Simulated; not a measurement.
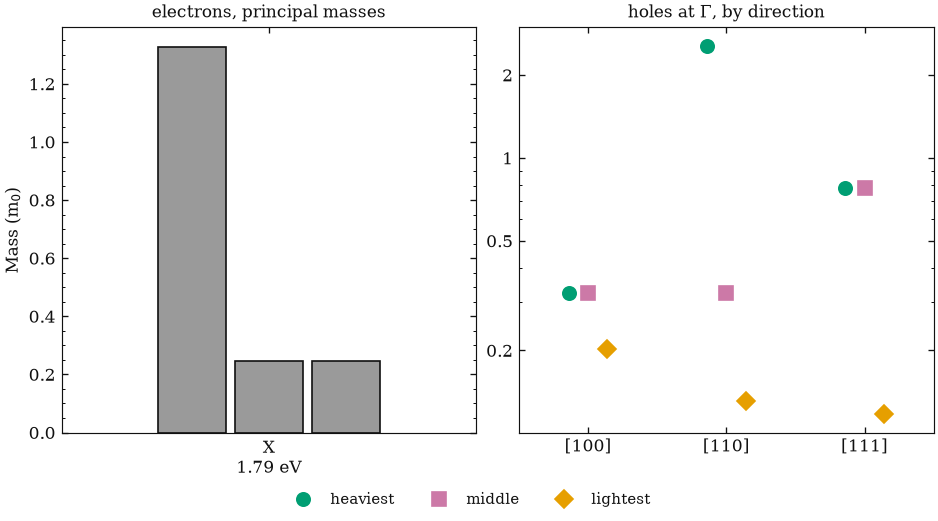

Effective masses at the band extrema of zincblende BeTe, space group F-43m, 2 atoms in the primitive cell, in a cell relaxed beforehand (cubic a = 5.554 Å), in units of the free-electron mass, from finite differences of the levels. Left, the three principal masses of each conduction valley, with its energy above the valence top; right, the masses of the bands that meet at the valence top.

Computed with an electronic-structure code: LDA, all-electron LAPW, no spin polarisation, no spin-orbit coupling, 8×8×8 k mesh.

**What are the masses of the lowest valley?**

It lies at X, 1.79 eV above the valence top, with one mass of 1.33 and two of 0.245. Its 3 equivalent valleys give a density-of-states mass N^(2/3) (m1 m2 m3)^(1/3) = 0.896, and averaged over them a conductivity mass 3/(1/m1 + 1/m2 + 1/m3) = 0.337.

**How do the hole masses depend on direction?**

Along [100] 0.324, 0.324 and 0.203; along [110] 2.55, 0.324 and 0.131; along [111] 0.776, 0.776 and 0.117.

Spin-orbit coupling is left out, which matters for Te. LDA, GGA and most meta-GGA functionals understate gaps. Without spin-orbit coupling the bands that meet at the top aren't the heavy and light holes of experiment. An understated gap makes light masses too light.

The run behind this (2 atoms in its input) took 5.9 s of wall time on one thread of Intel Xeon Platinum 8488C (Sapphire Rapids), with a peak memory of 0.28 GiB. Command: `dft run input.yaml --threads 1 --pin off --max-ram 3072MiB --backend cpu --events-out ev --progress --plain --runs-dir out`. The host was shared with other jobs. The program was a development build.
